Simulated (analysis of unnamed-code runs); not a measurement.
# Levels of V_Tl in a monolayer of TlF₃

A Tl vacancy (V_Tl) in a single layer of TlF₃, cut from the Pnma crystal, in a cell of 48 atoms before the defect (PBE). Dots mark filled levels, one electron each.

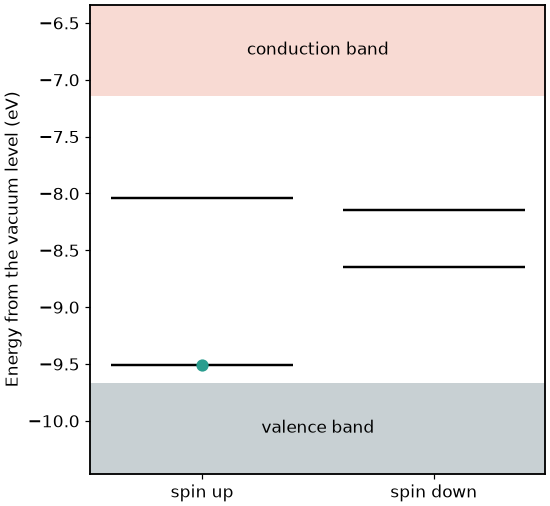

The host's gap runs from 9.66 to 7.14 eV below the vacuum, so it is 2.53 eV wide. Gaps by PBE fall short of measured ones as a rule, and spin–orbit coupling, left out here, shifts the band edges too. More than 0.15 eV from its edges the defect has one filled level, 0.15 eV (spin up) above the valence edge, and three empty ones, 1.02 eV (spin down), 1.52 eV (spin down) and 1.62 eV (spin up) above the valence edge. With a total moment of 1 μB the two spins have different levels. The neutral defect costs 1.89 eV under F-rich and 8.61 eV under Tl-rich conditions. Only a total moment of 1 μB was run, so a state with another moment may lie lower. Six more levels (six filled) lie closer to the band edges and are left out, since in such a cell they can't be told from the host's. The layer was cut from the bulk crystal; whether it can stand alone isn't tested. These are one-particle levels of the neutral defect at the zone centre; they show where charge could go, not at which Fermi level the charge changes.

Values given without a source come from calculations.

Wall times in the study that this comes from, which may hold more runs than are used here (cutoff 420 eV), all on 1 × NVIDIA GB200 (shared by up to 2 runs) with 32 threads of Arm Neoverse V2, shared host:

| run | level | formula | atoms | charge | k-mesh | wall time |
| --- | --- | --- | --- | --- | --- | --- |
| cell relaxation | PBE | TlF3 | 8 | 0 | 7×6×1 | 8 s |
| SCF | PBE | TlF3 | 48 | 0 | 1×1×1 | 1.2 s |
| relaxation of atoms | PBE | TlF3 | 48 | 0 | 1×1×1 | 3 s |
| SCF and bands | PBE | TlF3 | 8 | 0 | 3×2×1 | 2.2 s |
| relaxation of atoms | PBE, spin-polarised | Tl11F36 | 47 | 0 | 1×1×1 | 54 s |
| relaxation of atoms | PBE | Tl11F36 | 47 | +1 | 1×1×1 | 40 s |
| SCF | PBE, spin-polarised | Tl11F36 | 47 | 0 | 1×1×1 | 5.7 s |
| SCF | PBE | Tl11F36 | 47 | +1 | 1×1×1 | 4.1 s |
